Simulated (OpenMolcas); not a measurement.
# HfH2Cl2O2 (SMILES Cl[Hf](Cl)(O)O), step by step, part 3 of 3

OpenMolcas 26.06. Earlier steps stand in the parts before.

## (6) An energy scan at MC-PDFT[tPBE](2,2)/ANO-R1 (sfX2C, RICD fitting) (run 5)

File step5.input:

```
* Cl2H2HfO2 MC-PDFT
>>> COPY $CurrDir/step2.RasOrb $Project.RasOrb
>>> ForEach K in (1, 2, 3, 4, 5, 6, 7, 8, 9)

&GATEWAY
 COORD = $CurrDir/point$K.xyz
 BASIS = ANO-R1
 GROUP = NoSym
 RICD

&SEWARD

&RASSCF
 FILEORB = $Project.RasOrb
 SPIN = 1
 NACTEL = 2 0 0
 INACTIVE = 61
 RAS2 = 2
 ORBLISTING = Nothing
 ORBAPPEAR = Compact

&MCPDFT
 KSDFT = T:PBE
>>> EndDo
```

On the command line:

```bash
$ export MOLCAS_MEM=1860
$ pymolcas step5.input > step5.log
```

Output:

```text
--- Start Module: gateway ---

                                              &GATEWAY

                       available to each process: 1.9 GB of memory, 1 thread

++    Symmetry information:
      ---------------------

                    Character Table for C1

                             E
                    a        1  x, y, xy, Rz, z, xz, Ry, yz, Rx, I
--

++    Basis set information:
      ----------------------

      Basis set label: CL.ANO-R...4S3P1D.

      Electronic valence basis set:
      ------------------
      Associated Effective Charge  17.000000 au
      Associated Actual Charge     17.000000 au
      Nuclear Model: Finite nucleus - Gaussian distribution
        Gaussian exponent, Xi/bohr**(-2):  3.84638E+08

      Shell  nPrim  nBasis  Cartesian Spherical Contaminant
         s      17       4        X
         p      11       3        X
         d       7       1                 X

      Basis set label: HF.ANO-R...7S5P4D2F.

      Electronic valence basis set:
      ------------------
      Associated Effective Charge  72.000000 au
      Associated Actual Charge     72.000000 au
      Nuclear Model: Finite nucleus - Gaussian distribution
        Gaussian exponent, Xi/bohr**(-2):  1.50087E+08

      Shell  nPrim  nBasis  Cartesian Spherical Contaminant
         s      25       7        X
         p      20       5        X
         d      15       4                 X
         f      10       2                 X

      Basis set label: CL.ANO-R...4S3P1D.

      Electronic valence basis set:
      ------------------
      Associated Effective Charge  17.000000 au
      Associated Actual Charge     17.000000 au
      Nuclear Model: Finite nucleus - Gaussian distribution
        Gaussian exponent, Xi/bohr**(-2):  3.84638E+08

      Shell  nPrim  nBasis  Cartesian Spherical Contaminant
         s      17       4        X
         p      11       3        X
         d       7       1                 X

      Basis set label: O.ANO-R...3S2P1D.

      Electronic valence basis set:
      ------------------
      Associated Effective Charge   8.000000 au
      Associated Actual Charge      8.000000 au
      Nuclear Model: Finite nucleus - Gaussian distribution
        Gaussian exponent, Xi/bohr**(-2):  5.86314E+08

      Shell  nPrim  nBasis  Cartesian Spherical Contaminant
         s      13       3        X
         p       8       2        X
         d       4       1                 X

      Basis set label: H.ANO-R...2S1P.

      Electronic valence basis set:
      ------------------
      Associated Effective Charge   1.000000 au
      Associated Actual Charge      1.000000 au
      Nuclear Model: Finite nucleus - Gaussian distribution
        Gaussian exponent, Xi/bohr**(-2):  2.12482E+09

      Shell  nPrim  nBasis  Cartesian Spherical Contaminant
         s       7       2        X
         p       4       1        X
--

++    Molecular structure info:
      -------------------------

                    ************************************************
                    **** Cartesian Coordinates / bohr, angstrom ****
                    ************************************************

     Center  Label                x              y              z                     x              y              z
        1      CL1             -2.790120      -3.983957      -0.118425             -1.476468      -2.108219      -0.062668
        2      HF2              0.148517      -0.636836      -0.168522              0.078592      -0.336999      -0.089178
        3      CL3              4.294595      -2.230102      -0.504024              2.272602      -1.180119      -0.266718
        4      O4              -0.524074       1.458001      -2.997801             -0.277328       0.771541      -1.586368
        5      O5              -0.142689       1.211071       2.888412             -0.075508       0.640871       1.528482
        6      H6              -0.864002       2.586997      -4.105260             -0.457210       1.368980      -2.172410
        7      H7              -0.350144       2.351672       4.263169             -0.185288       1.244451       2.255972

                    ***************************************
                    *    InterNuclear Distances / bohr    *
                    ***************************************

               1 CL1           2 HF2           3 CL3           4 O4            5 O5            6 H6
    1 CL1      0.000000
    2 HF2      4.454359        0.000000
    3 CL3      7.308754        4.454326        0.000000
    4 O4       6.560539        3.584068        6.560534        0.000000
    5 O5       6.560356        3.583910        6.560472        5.903722        0.000000
    6 H6       7.923523        5.188083        7.923665        1.617606        7.164141        0.000000
    7 H7       8.080349        5.368401        8.080370        7.317827        1.798323        8.387493

               7 H7
    7 H7       0.000000

                    *******************************************
                    *    InterNuclear Distances / angstrom    *
                    *******************************************

[... 153 lines left out ...]
      Convergence after 11 iterations
[... 12 lines left out ...]
      conf/sym  11     Coeff  Weight
[... 14 lines left out ...]
      RASSCF energy for state  1                 -16146.92742760
[... 42 lines left out ...]
      Dipole Moment (debye):
[... 151 lines left out ...]
      Wave function energy weight                0.00
[... 271 lines left out ...]
      Nuclear repulsion energy = 1050.74640444
[... 90 lines left out ...]
      printout of CI-coefficients larger than  0.05 for root  1
[... 9 lines left out ...]
      *                                                    Final results                                                     *
[... 19 lines left out ...]
::    RASSCF root number  1 Total energy: -16146.94008189
[... 125 lines left out ...]
      Spin density orbitals for root   1 are written to the SPDORB.1 file
[... 117 lines left out ...]
      Total MCPDFT energy for state   1                                -16153.68471108
[... 289 lines left out ...]
      Convergence after 11 iterations
[... 12 lines left out ...]
      conf/sym  11     Coeff  Weight
[... 14 lines left out ...]
      RASSCF energy for state  1                 -16146.93234459
[... 42 lines left out ...]
      Dipole Moment (debye):
[... 151 lines left out ...]
      Wave function energy weight                0.00
[... 271 lines left out ...]
      Nuclear repulsion energy = 1048.56976211
[... 90 lines left out ...]
      printout of CI-coefficients larger than  0.05 for root  1
[... 9 lines left out ...]
      *                                                    Final results                                                     *
[... 19 lines left out ...]
::    RASSCF root number  1 Total energy: -16146.90353899
[... 125 lines left out ...]
      Spin density orbitals for root   1 are written to the SPDORB.1 file
[... 117 lines left out ...]
      Total MCPDFT energy for state   1                                -16153.65142536
[... 289 lines left out ...]
      Convergence after 14 iterations
[... 12 lines left out ...]
      conf/sym  11     Coeff  Weight
[... 14 lines left out ...]
      RASSCF energy for state  1                 -16146.85704856
[... 42 lines left out ...]
      Dipole Moment (debye):
[... 151 lines left out ...]
      Wave function energy weight                0.00
[... 271 lines left out ...]
      Nuclear repulsion energy = 1045.71226750
[... 90 lines left out ...]
      printout of CI-coefficients larger than  0.05 for root  1
[... 9 lines left out ...]
      *                                                    Final results                                                     *
[... 19 lines left out ...]
::    RASSCF root number  1 Total energy: -16146.80602126
[... 125 lines left out ...]
      Spin density orbitals for root   1 are written to the SPDORB.1 file
[... 117 lines left out ...]
      Total MCPDFT energy for state   1                                -16153.55165946
[... 289 lines left out ...]
      Convergence after 18 iterations
[... 12 lines left out ...]
      conf/sym  11     Coeff  Weight
[... 14 lines left out ...]
      RASSCF energy for state  1                 -16146.76550891
[... 42 lines left out ...]
      Dipole Moment (debye):
[... 151 lines left out ...]
      Wave function energy weight                0.00
[... 271 lines left out ...]
      Nuclear repulsion energy = 1042.68270019
[... 90 lines left out ...]
      printout of CI-coefficients larger than  0.05 for root  1
[... 9 lines left out ...]
      *                                                    Final results                                                     *
[... 19 lines left out ...]
::    RASSCF root number  1 Total energy: -16146.74812224
[... 124 lines left out ...]
      Spin density orbitals for root   1 are written to the SPDORB.1 file
[... 117 lines left out ...]
      Total MCPDFT energy for state   1                                -16153.46267224
[... 289 lines left out ...]
      Convergence after 12 iterations
[... 12 lines left out ...]
      conf/sym  11     Coeff  Weight
[... 14 lines left out ...]
      RASSCF energy for state  1                 -16146.75113718
[... 42 lines left out ...]
      Dipole Moment (debye):
[... 67 lines left out ...]
      NBO located      1.000 non-bonded electrons on atom HF2
      NBO located      1.000 non-bonded electrons on atom HF2
      NBO located      1.000 non-bonded electrons on atom HF2
      NBO located      1.000 non-bonded electrons on atom HF2
      NBO located      1.000 non-bonded electrons on atom HF2
      NBO located      1.000 non-bonded electrons on atom HF2
      NBO located      1.000 non-bonded electrons on atom HF2
      NBO located      1.000 non-bonded electrons on atom HF2
      NBO located      1.000 non-bonded electrons on atom HF2
      NBO located      1.000 non-bonded electrons on atom HF2
      NBO located      0.997 non-bonded electrons on atom CL3
      NBO located      0.999 non-bonded electrons on atom CL3
      NBO located      1.000 non-bonded electrons on atom CL3
      NBO located      1.000 non-bonded electrons on atom CL3
      NBO located      1.000 non-bonded electrons on atom CL3
      NBO located      1.000 non-bonded electrons on atom CL3
      NBO located      1.000 non-bonded electrons on atom O4
      NBO located      0.948 non-bonded electrons on atom O5
      NBO located      0.998 non-bonded electrons on atom O5
      NBO located      1.010 non-bonded electrons on atom O5
      The remaining   13.804 electrons are to be considered as diffuse
--

--

      Average orbitals are written to the RASORB file
      Natural orbitals for root   1 are written to the RASORB.1 file
      Spin density orbitals for root   1 are written to the SPDORB.1 file

--- Stop Module: rasscf /rc=_RC_ALL_IS_WELL_ ---
--- Module rasscf spent 10 seconds ---

--- Start Module: mcpdft ---

                                              &MCPDFT

                       available to each process: 1.9 GB of memory, 1 thread

 ###############################################################################
 ###    WARNING: Deprecation warning: KSDF should be replaced                ###
 ###    with FUNC keyword                                                    ###
 ###############################################################################

++    Wave function specifications:
      -----------------------------

      Number of closed shell electrons         122
      Number of electrons in active shells       2
      Max number of holes in RAS1 space          0
      Max nr of electrons in RAS3 space          0
      Number of inactive orbitals               61
      Number of active orbitals                  2
      Number of secondary orbitals              67
      Spin quantum number                      0.0
      State symmetry                             1
      Number of CSFs                             3
      Number of RASSCF root(s) available         1
--

++    Orbital specifications:
      -----------------------

      Symmetry species                           1
                                                 a
      Frozen orbitals                            0
      Inactive orbitals                         61
      Active orbitals                            2
      RAS1 orbitals                              0
      RAS2 orbitals                              2
      RAS3 orbitals                              0
      Secondary orbitals                        67
      Deleted orbitals                           0
      Number of basis functions                130
--

++    MCPDFT specifications:
      ----------------------

      Cholesky decomposition                     On
      Type of calculation                        MC-PDFT
      On-Top Functional                          T:PBE
      Exchange scaling factor                    1.00
      Correlation scaling factor                 1.00
      Wave function energy weight                0.00
--

      Numerical integration parameters
      --------------------------------
      Radial quadrature type:                         MHL
      Size of radial grid:                            75
      Lebedev angular grid:                           29
      Angular grid pruned with the crowding factor:  3.00E+00
                                 and fading factor:  6.00E+00
      Screening threshold for integral computation:   1.00E-11
      Radial quadrature accuracy:                     1.00E-25
      Maximum batch size:                             128
      AO values are stored on disk

++    DFT functional specifications:
      ------------------------------
      Using Libxc version: 6.2.2
      Please cite the following reference:
      S. Lehtola, C. Steigemann, M. J.T. Oliveira, and M. A.L. Marques.,  SoftwareX 7, 1–5 (2018) doi:10.1016/j.softx.2017.11.002

      * Perdew, Burke & Ernzerhof
        - J. P. Perdew, K. Burke, and M. Ernzerhof.,  Phys. Rev. Lett. 77, 3865 (1996) doi:10.1103/PhysRevLett.77.3865
        - J. P. Perdew, K. Burke, and M. Ernzerhof.,  Phys. Rev. Lett. 78, 1396 (1997) doi:10.1103/PhysRevLett.78.1396
      * Perdew, Burke & Ernzerhof
        - J. P. Perdew, K. Burke, and M. Ernzerhof.,  Phys. Rev. Lett. 77, 3865 (1996) doi:10.1103/PhysRevLett.77.3865
        - J. P. Perdew, K. Burke, and M. Ernzerhof.,  Phys. Rev. Lett. 78, 1396 (1997) doi:10.1103/PhysRevLett.78.1396
--
   File JOBOLD not found -- use JOBIPH.
      The MO-coefficients are taken from the file:
      JOBIPH
 Reference MC-SCF energies taken from JOBIPH

++    MC-PDFT RESULTS, STATE 0001
      ---------------------------

      MCSCF reference energy                                           -16146.75113718

      Integrated total density:                                                124.000
      Integrated alpha density before functional transformation:                62.000
      Integrated  beta density before functional transformation:                62.000
      Integrated alpha density  after functional transformation:                62.989
      Integrated  beta density  after functional transformation:                61.011
      Integrated alpha tau     before functional transformation:                 0.000
      Integrated  beta tau     before functional transformation:                 0.000
      Integrated alpha tau      after functional transformation:                 0.000
      Integrated  beta tau      after functional transformation:                 0.000
      NOTE:
      Densities after transformation are intermediate quantities
      and should not be interpreted as real spin densities

      Exchange energy scaling factor                                          1.000000
      Correlation energy scaling factor                                       1.000000

      Integrated alpha exchange energy                                     -191.151251
      Integrated beta  exchange energy                                     -190.181523
      Integrated  correlation   energy                                       -6.195697

      Nuclear Repulsion energy                                           1040.83520417
      CASSCF contribution energy                                       -15765.93532284
      On-top energy                                                      -387.52846995

      Total MCPDFT energy for state   1                                -16153.46379279
--

::    MCPDFT root number  1 Total energy: -16153.46379279

--- Stop Module: mcpdft /rc=_RC_ALL_IS_WELL_ ---
--- Module mcpdft spent 1 second ---

>>> END FOREACH

.##################.
.# Happy landing! #.
.##################.

    Timing: Wall=385.98 User=366.75 System=18.50
```

Run time: 6.4 min. Hardware: 1 thread of Intel Xeon 6975P-C (Granite Rapids), shared host; peak memory 0.53 GiB.

The scan, from its lowest point:

```
H6–O4 (Å)  energy (kJ/mol)
    0.856             37.2
    0.952              0.0
    1.047             16.5
    1.190             87.4
    1.380            207.3
    1.618            349.3
    1.903            482.1
    2.284            583.0
    2.855            580.0
```

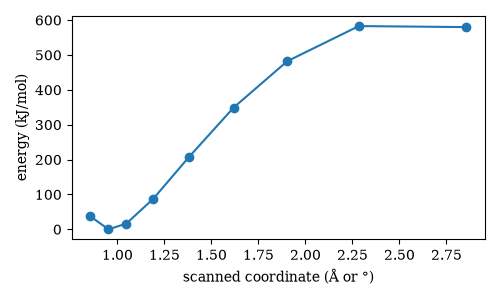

Energy along the scan.

## (7) Outcome

What follows sums up all 3 parts.

```
                                                   quantity            value
                             run 1, HF/ANO-R0: total energy  -16146.21261 Eh
                            run 1, HF/ANO-R0: dipole moment           5.72 D
                              run 1, HF/ANO-R0: HOMO energy         -9.99 eV
                              run 1, HF/ANO-R0: LUMO energy          4.04 eV
                            run 1, HF/ANO-R0: HOMO–LUMO gap         14.03 eV
                    run 2, CASSCF(2,2)/ANO-R1: total energy  -16146.94008 Eh
  run 2, CASSCF(2,2)/ANO-R1: dipole moment (CASSCF density)           4.00 D
       run 3, CASPT2(2,2)/ANO-R1: lowest energy of the scan  -16147.72943 Eh
    run 4, SC-NEVPT2(2,2)/ANO-R1: lowest energy of the scan  -16147.72965 Eh
run 5, MC-PDFT[tPBE](2,2)/ANO-R1: lowest energy of the scan  -16153.68471 Eh
```

**Reading.** Mulliken charges (run 1, HF/ANO-R0) run from -0.60 on O5 to +1.34 on Hf2. Mulliken charges (run 2, CASSCF(2,2)/ANO-R1) run from -0.58 on O5 to +1.39 on Hf2; they depend strongly on the basis.
